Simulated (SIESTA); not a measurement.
## Energy of Br along an even scaling of the cell

System: Br (I4/mmm, 1 atom in the cell).
Method: Kohn-Sham DFT of a periodic cell, PBE, PseudoDojo 0.4 standard NC, numerical atomic orbitals, no spin polarisation (SIESTA 5.4.2).

The 7 runs differ only in the geometry, by an even scaling of the cell at fixed fractional positions. The structure derives from a Materials Project entry.

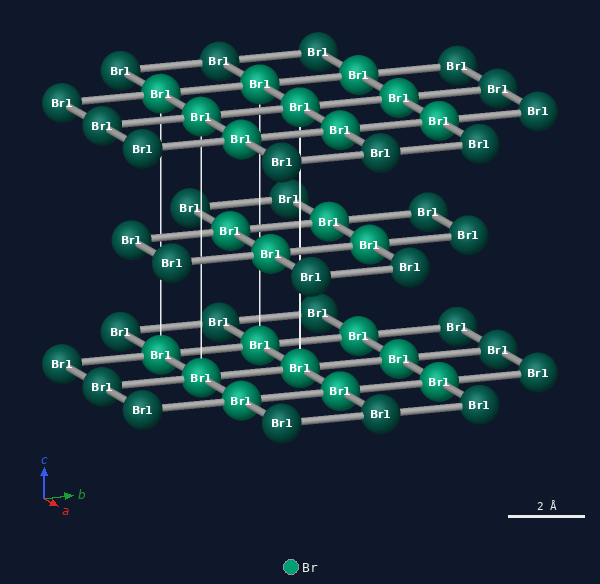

Figure 1. The structure of run 4 (ball-and-stick view of the cell 2 times as large as that of the calculation, set on its symmetry axes, repeated 2 × 2 × 1, seen slightly off an axis; neighbours outside the cell are drawn fainter; atoms are numbered from 1 in the order of the input).

### The input of run 4
```
SystemName                      Br
SystemLabel                     Br
NumberOfSpecies                 1
NumberOfAtoms                   1
%block ChemicalSpeciesLabel
  1  35 Br
%endblock ChemicalSpeciesLabel

UseStructFile                   true

%block kgrid.MonkhorstPack
   13   0   0  0.0
    0  13   0  0.0
    0   0  13  0.0
%endblock kgrid.MonkhorstPack
XC.Functional                   GGA
XC.Authors                      PBE
PAO.BasisSize                   DZP
PAO.EnergyShift                 0.002 Ry
Mesh.Cutoff                     500 Ry
OccupationFunction              FD
ElectronicTemperature           0.05 eV
MaxSCFIterations                120
SCF.MustConverge                false
SCF.Mixer.Method                Pulay
SCF.Mixer.Weight                0.25
SCF.Mixer.History               8
SCF.DM.Tolerance                5.0e-05
SCF.H.Tolerance                 1.0e-03 eV
WriteForces                     true
Charge.Mulliken                 end
Charge.Hirshfeld                end
Charge.Voronoi                  end
SaveRho                         true
SaveElectrostaticPotential      true
```

### File Br.STRUCT_IN of run 4
```
  -1.4234917050     1.4234917050     3.5775173700
   1.4234917050    -1.4234917050     3.5775173700
   1.4234917050     1.4234917050    -3.5775173700
1
1  35    0.0000000000     0.0000000000     0.0000000000
```

Command:
```bash
siesta Br.fdf > Br.out 2>&1
```

Lattice vectors (Å) and fractional positions of run 4:
```
  -1.423492    1.423492    3.577517
   1.423492   -1.423492    3.577517
   1.423492    1.423492   -3.577517
Br  0.000000  0.000000  0.000000
```

Run 2 has the same physical settings and fractional positions; its lattice vectors (Å) are:
```
  -1.404253    1.404253    3.529167
   1.404253   -1.404253    3.529167
   1.404253    1.404253   -3.529167
```

### Results, with one run withheld

| run | volume per atom (Å³) | free energy per atom, from the lowest run given (meV) | pressure (GPa) |
| --- | --- | --- | --- |
| 1 | 27.257 | 47.90 | 5.00 |
| 2 | 27.837 | ? | ? |
| 3 | 28.417 | 19.48 | 2.93 |
| 4 | 28.997 | 10.49 | 2.06 |
| 5 | 29.577 | 4.45 | 1.30 |
| 6 | 30.157 | 1.03 | 0.60 |
| 7 | 30.737 | 0.00 | −0.01 |

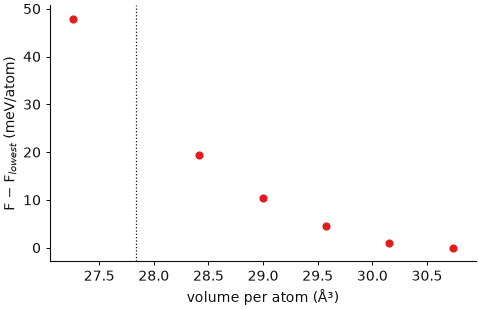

Figure 2. Free energy per atom of the runs given; the dotted line marks run 2.

Estimate the energy of run 2 from the others.

A cubic polynomial in V^(−2/3) (the Birch–Murnaghan form), fitted to the 6 runs given, misses them by at most 0.01 meV per atom. With x = V^(−2/3) − 0.10557 Å⁻², it reads F = 8.5763 + 4770 x + 6.7544e+05 x² + 3.4842e+06 x³ (meV per atom). At run 2 it gives 31.82 meV per atom, and the run itself gives 31.82. The slope of the fit gives a pressure −dF/dV of 3.90 GPa there, and the run prints 3.91 GPa. The fit has its minimum at 30.726 Å³ per atom, where V d²F/dV² gives 30.7 GPa. Cell shape and fractional positions are held, so this is the stiffness under even scaling; the relaxed bulk modulus wasn't computed and can be far lower in a crystal of layers, chains or molecules like this one.

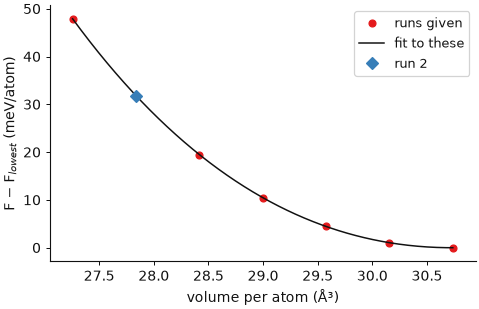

Figure 3. The fit and the withheld run.

### Some lines of the output (run 2)
```
[...]
outcell: Cell volume (Ang**3)        :     27.8370
stepf: Fermi-Dirac step function
siesta: Etot    =      -427.717569
siesta: FreeEng =      -427.722021
        iscf     Eharris(eV)        E_KS(eV)     FreeEng(eV)     dDmax    Ef(eV) dHmax(eV)
siesta: E_KS(eV) =             -427.7342
siesta: E_KS - E_eggbox =      -427.7342
siesta: Etot    =      -427.734227
siesta: FreeEng =      -427.738681
siesta:         Fermi =      -5.336301
siesta: Cell volume =         27.837027 Ang**3
    Orbital volume contribution        =           0.605267 eV
```

Notes: The cell holds an odd number of electrons but the run has no spin polarisation, so it comes out as a metal. With a small basis of atomic orbitals these values can differ much from converged plane-wave results.

Cost: 7 timed runs behind this (PBE single point) needed 8.2 to 9.5 s of wall time each (median 8.9 s), on one thread of Arm Neoverse V1. The hosts were shared with other jobs.
